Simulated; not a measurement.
# C4H5F3: a spread of methods and bases

How do the results and run time of C4H5F3 respond when the settings are drawn wide?

Computed with an electronic-structure code, Gaussian basis. Level: the settings change from run to run.

### 1 The relaxed structure

An earlier PBE0-D4 in a triple-zeta def2 set relaxation fixed the geometry.

SMILES `C/C=C(\F)C(F)F`, 12 atoms, charge 0, spin multiplicity 1.

Atoms are counted from 1 here; the program's logs count them from 0.

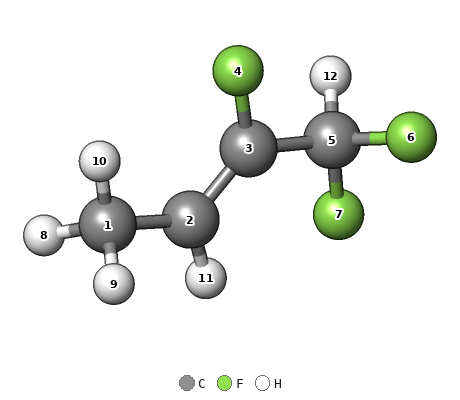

The structure; carbon grey, fluorine green, hydrogen white; atoms are numbered from 1 in the order of the file.

### 2 PBE0-DH/aug-cc-pVTZ

Options: charge -1, multiplicity 2, atoms shaken by 0.03 Å, density fitting with def2-universal-jkfit.

File in.yaml:

```yaml
crystal:
  periodic: [false, false, false]
  atoms:
    - {symbol: C, position_ang: [-0.312801, -1.919890, 0.324552]}
    - {symbol: C, position_ang: [0.341898, -0.589225, 0.150909]}
    - {symbol: C, position_ang: [-0.331976, 0.567041, -0.147425]}
    - {symbol: F, position_ang: [-1.587993, 0.514904, -0.432350]}
    - {symbol: C, position_ang: [0.362910, 1.843682, -0.358728]}
    - {symbol: F, position_ang: [-0.131650, 2.729354, 0.630669]}
    - {symbol: F, position_ang: [1.647088, 1.838633, -0.227440]}
    - {symbol: H, position_ang: [0.097731, -2.687670, -0.347750]}
    - {symbol: H, position_ang: [-0.241848, -2.224777, 1.305778]}
    - {symbol: H, position_ang: [-1.399671, -1.848498, 0.172207]}
    - {symbol: H, position_ang: [1.415926, -0.568652, 0.311179]}
    - {symbol: H, position_ang: [0.084068, 2.248569, -1.425239]}
basis:
  gaussian: {orbitals: aug-cc-pVTZ, fitting: {mean_field: def2-universal-jkfit}}
total_charge: -1
magnetization: {spin_polarized: true, initial_magnetization: 1}
hamiltonian: {xc: {name: PBE0-DH}}
output: {forces: true}
```

Run with:

```bash
> dft run in.yaml --threads 4 --pin off --events-out ev --progress --plain --max-ram 11315MiB
```

The program printed, cut to the lines that bear on the results:

```text
Functional definition: PBE0-DH
  name "PBE0-DH"
  cite "Brémond & Adamo, J. Chem. Phys. 135, 024106 (2011) doi:10.1063/1.3604569"
  cite "Perdew, Burke & Ernzerhof, Phys. Rev. Lett. 77, 3865 (1996) doi:10.1103/PhysRevLett.77.3865"
[...]
621 factors; integrals over basis functions are off by at most 9.9e-1 eV
[...]
mean field -12364.73410475 eV, -454.3955972317 hartree, gradient 1.6e-6 eV, S^2 0.750038; 11 other end points of the search recorded, 0 dependent functions left out
7 core orbitals not correlated: weight in the atoms' cores, before any rotation towards them, 1.000 or more for the frozen orbitals, at most 0.000 for the correlated occupied ones
reference -12364.73412654 eV, -454.3955980326 hartree; 22, 21 occupied and 408, 409 virtual orbitals, 621 factors
second order -47.24366318 eV of doubles, -0.00000000 eV of singles
[...]
Total energy: -12370.63958444 eV, -454.6126196075 hartree
Atom 0 at    -0.312801    -1.919890     0.324552 Å, force    -1.025108     0.910166    -2.294280 eV/Å
Atom 1 at     0.341898    -0.589225     0.150909 Å, force    -1.019982     1.463170    -0.338118 eV/Å
Atom 2 at    -0.331976     0.567041    -0.147425 Å, force     4.097571    -3.831923     0.898459 eV/Å
Atom 3 at    -1.587993     0.514904    -0.432350 Å, force    -1.922724     0.758984    -0.360846 eV/Å
Atom 4 at     0.362910     1.843682    -0.358728 Å, force    -3.221009     2.084284    -1.268526 eV/Å
Atom 5 at    -0.131650     2.729354     0.630669 Å, force     0.391585    -0.339354    -1.201869 eV/Å
Atom 6 at     1.647088     1.838633    -0.227440 Å, force     1.584584    -0.476314     0.255103 eV/Å
Atom 7 at     0.097731    -2.687670    -0.347750 Å, force    -0.088911     0.311327     0.338849 eV/Å
Atom 8 at    -0.241848    -2.224777     1.305778 Å, force     0.646728    -0.915769     2.292228 eV/Å
Atom 9 at    -1.399671    -1.848498     0.172207 Å, force     0.397250    -0.029004    -0.349934 eV/Å
Atom 10 at     1.415926    -0.568652     0.311179 Å, force    -0.256508     0.373681    -0.060818 eV/Å
Atom 11 at     0.084068     2.248569    -1.425239 Å, force     0.416524    -0.309250     2.089751 eV/Å
Dipole moment:    -0.343925     2.252462     0.651736 e Å
```

Wall time 2.5 min (4 threads of Intel Xeon Platinum 8488C, shared host); peak memory 2 GiB.

Largest force 5.682 eV/Å, ⟨S²⟩ 0.750.

### 3 B97/def2-SVP

This run has the search for lower states set to off.

File in.yaml:

```yaml
crystal:
  periodic: [false, false, false]
  atoms:
    - {symbol: C, position_ang: [-0.311831, -1.919643, 0.335811]}
    - {symbol: C, position_ang: [0.338405, -0.594169, 0.163240]}
    - {symbol: C, position_ang: [-0.284388, 0.519719, -0.173695]}
    - {symbol: F, position_ang: [-1.604935, 0.564351, -0.410340]}
    - {symbol: C, position_ang: [0.326954, 1.870066, -0.362825]}
    - {symbol: F, position_ang: [-0.136719, 2.728354, 0.582493]}
    - {symbol: F, position_ang: [1.669950, 1.806373, -0.238545]}
    - {symbol: H, position_ang: [0.133489, -2.657569, -0.337470]}
    - {symbol: H, position_ang: [-0.162129, -2.289095, 1.354326]}
    - {symbol: H, position_ang: [-1.382435, -1.873358, 0.140213]}
    - {symbol: H, position_ang: [1.406890, -0.508614, 0.322689]}
    - {symbol: H, position_ang: [0.083549, 2.298186, -1.341898]}
basis:
  gaussian: {orbitals: def2-SVP}
hamiltonian: {xc: {name: B97}}
scf: {lower_state_search: off}
output: {forces: true}
```

Launched as before.

The program printed, cut to the lines that bear on the results:

```text
Functional definition: B97
  name "B97"
  cite "Becke, J. Chem. Phys. 107, 8554 (1997) doi:10.1063/1.475007"
[...]
      + integral(e_c_pw_opposite_spin*poly(b97_u_opposite, cos0, cos1, cos2))
[...]
1230 factors; integrals over basis functions are off by at most 1.5e-3 eV
[...]
mean field -12365.97665298 eV, -454.4412600368 hartree, gradient 3.7e-6 eV, S^2 0.000000; 0 other end points of the search recorded, 0 dependent functions left out
[...]
reference -12365.97667161 eV, -454.4412607215 hartree; 28, 28 occupied and 95, 95 virtual orbitals, 1230 factors
Total energy: -12365.97667161 eV, -454.4412607215 hartree
Atom 0 at    -0.311831    -1.919643     0.335811 Å, force     0.005992    -0.008364     0.007569 eV/Å
Atom 1 at     0.338405    -0.594169     0.163240 Å, force     0.281838    -0.471993     0.152544 eV/Å
[...]
Atom 4 at     0.326954     1.870066    -0.362825 Å, force     0.228641     0.248512     0.298079 eV/Å
Atom 5 at    -0.136719     2.728354     0.582493 Å, force    -0.111305     0.097679     0.087181 eV/Å
Atom 6 at     1.669950     1.806373    -0.238545 Å, force     0.232399    -0.044011    -0.024961 eV/Å
Atom 7 at     0.133489    -2.657569    -0.337470 Å, force     0.140666    -0.271320    -0.213221 eV/Å
Atom 8 at    -0.162129    -2.289095     1.354326 Å, force     0.043281    -0.153398     0.337064 eV/Å
Atom 9 at    -1.382435    -1.873358     0.140213 Å, force    -0.359303     0.007690    -0.063855 eV/Å
Atom 10 at     1.406890    -0.508614     0.322689 Å, force     0.383792     0.012529     0.055846 eV/Å
Atom 11 at     0.083549     2.298186    -1.341898 Å, force    -0.117911     0.108028    -0.359720 eV/Å
Dipole moment:     0.069168    -0.342732    -0.165243 e Å
Checks for a lower state left out: stability, starts, cluster_reference, orbital_swaps, neighbouring_geometries, increment
```

Wall time 2.4 s (4 threads of Intel Xeon Platinum 8488C, shared host).

Largest force 0.746 eV/Å, dipole 1.86 D.

### 4 wPBEh/def2-TZVP

Options: charge +1, multiplicity 2.

in.yaml: that of step 3 with these lines changed.

```diff
@@ -16,5 +16,5 @@
 basis:
-  gaussian: {orbitals: def2-SVP}
-hamiltonian: {xc: {name: B97}}
-scf: {lower_state_search: off}
-output: {forces: true}
+  gaussian: {orbitals: def2-TZVP}
+total_charge: 1
+magnetization: {spin_polarized: true, initial_magnetization: 1}
+hamiltonian: {xc: {name: wPBEh}}
```

The command is unchanged.

The program printed, cut to the lines that bear on the results:

```text
Functional definition: wPBEh
  name "wPBEh"
  cite "Heyd, Scuseria & Ernzerhof, J. Chem. Phys. 118, 8207 (2003) doi:10.1063/1.1564060"
  cite "Krukau, Vydrov, Izmaylov & Scuseria, J. Chem. Phys. 125, 224106 (2006) doi:10.1063/1.2404663"
  cite "Heyd & Scuseria, J. Chem. Phys. 120, 7274 (2004) doi:10.1063/1.1668634"
  cite "Ernzerhof & Perdew, J. Chem. Phys. 109, 3313 (1998) doi:10.1063/1.476928"
  cite "Perdew, Burke & Ernzerhof, Phys. Rev. Lett. 77, 3865 (1996) doi:10.1103/PhysRevLett.77.3865"
  parent pbe
[...]
1408 factors; their error is unknown
103 factors; integrals over basis functions are off by at most 2.9e-7 eV
[...]
mean field -12363.12300388 eV, -454.3363903667 hartree, gradient 1.2e-5 eV, S^2 0.752708; 0 other end points of the search recorded, 0 dependent functions left out
reference -12363.12303982 eV, -454.3363916875 hartree; 28, 27 occupied and 219, 220 virtual orbitals, 1408 factors
Total energy: -12363.12303982 eV, -454.3363916875 hartree
```

Run time: 5.5 s. Hardware: 4 threads of Intel Xeon Platinum 8488C, shared host; peak memory 0.9 GiB.

⟨S²⟩ 0.753.

### 5 PBE0/cc-pVDZ

This run has unrestricted orbitals, atoms shaken by 0.03 Å, finite nuclei.

File in.yaml:

```yaml
crystal:
  periodic: [false, false, false]
  atoms:
    - {symbol: C, position_ang: [-0.318377, -1.913359, 0.376714]}
    - {symbol: C, position_ang: [0.276651, -0.606544, 0.198891]}
    - {symbol: C, position_ang: [-0.314262, 0.564426, -0.156559]}
    - {symbol: F, position_ang: [-1.644790, 0.623436, -0.398909]}
    - {symbol: C, position_ang: [0.330537, 1.922544, -0.402000]}
    - {symbol: F, position_ang: [-0.157554, 2.722903, 0.592345]}
    - {symbol: F, position_ang: [1.719877, 1.812750, -0.186663]}
    - {symbol: H, position_ang: [0.182649, -2.676932, -0.356517]}
    - {symbol: H, position_ang: [-0.144405, -2.275242, 1.382546]}
    - {symbol: H, position_ang: [-1.372649, -1.885286, 0.096375]}
    - {symbol: H, position_ang: [1.419123, -0.508882, 0.366859]}
    - {symbol: H, position_ang: [0.048705, 2.313118, -1.325649]}
basis:
  gaussian: {orbitals: cc-pVDZ, nuclear_model: gaussian}
magnetization: {spin_polarized: true, initial_magnetization: 0}
hamiltonian: {xc: {name: PBE0}}
output: {forces: true}
```

Same command.

The program printed, cut to the lines that bear on the results:

```text
Functional definition: PBE0
  name "PBE0"
  cite "Adamo & Barone, J. Chem. Phys. 110, 6158 (1999) doi:10.1063/1.478522"
  cite "Perdew, Burke & Ernzerhof, Phys. Rev. Lett. 77, 3865 (1996) doi:10.1103/PhysRevLett.77.3865"
  parent pbe
[...]
1127 factors; integrals over basis functions are off by at most 1.1e-3 eV
[...]
mean field -12366.84471734 eV, -454.4731608139 hartree, gradient 2.9e-5 eV, S^2 0.000000; 0 other end points of the search recorded, 0 dependent functions left out
[...]
reference -12366.84473957 eV, -454.4731616306 hartree; 28, 28 occupied and 95, 95 virtual orbitals, 1127 factors
Total energy: -12366.84473957 eV, -454.4731616306 hartree
Atom 0 at    -0.318377    -1.913359     0.376714 Å, force     0.237199    -1.690883    -1.889643 eV/Å
Atom 1 at     0.276651    -0.606544     0.198891 Å, force     2.414321     3.043329    -0.344783 eV/Å
Atom 2 at    -0.314262     0.564426    -0.156559 Å, force     0.666586    -1.469029    -0.163970 eV/Å
Atom 3 at    -1.644790     0.623436    -0.398909 Å, force     0.185508     0.108907    -0.004705 eV/Å
Atom 4 at     0.330537     1.922544    -0.402000 Å, force     1.202741    -2.429229     4.084261 eV/Å
Atom 5 at    -0.157554     2.722903     0.592345 Å, force     0.251023     0.428346    -0.449194 eV/Å
Atom 6 at     1.719877     1.812750    -0.186663 Å, force    -1.910933     0.383343    -0.850509 eV/Å
Atom 7 at     0.182649    -2.676932    -0.356517 Å, force    -0.685738     1.136206     1.223850 eV/Å
Atom 8 at    -0.144405    -2.275242     1.382546 Å, force    -0.157559    -0.362284     0.545464 eV/Å
Atom 9 at    -1.372649    -1.885286     0.096375 Å, force    -0.354006    -0.181815     0.302239 eV/Å
Atom 10 at     1.419123    -0.508882     0.366859 Å, force    -1.847919    -0.077968    -0.295264 eV/Å
Atom 11 at     0.048705     2.313118    -1.325649 Å, force    -0.001223     1.111076    -2.157747 eV/Å
Dipole moment:     0.035651    -0.303563    -0.214005 e Å
```

It took 2.1 s on 4 threads of Intel Xeon Platinum 8488C, shared host.

Largest force 4.902 eV/Å, dipole 1.79 D, ⟨S²⟩ 0.000.

[end of part 1 of 2]
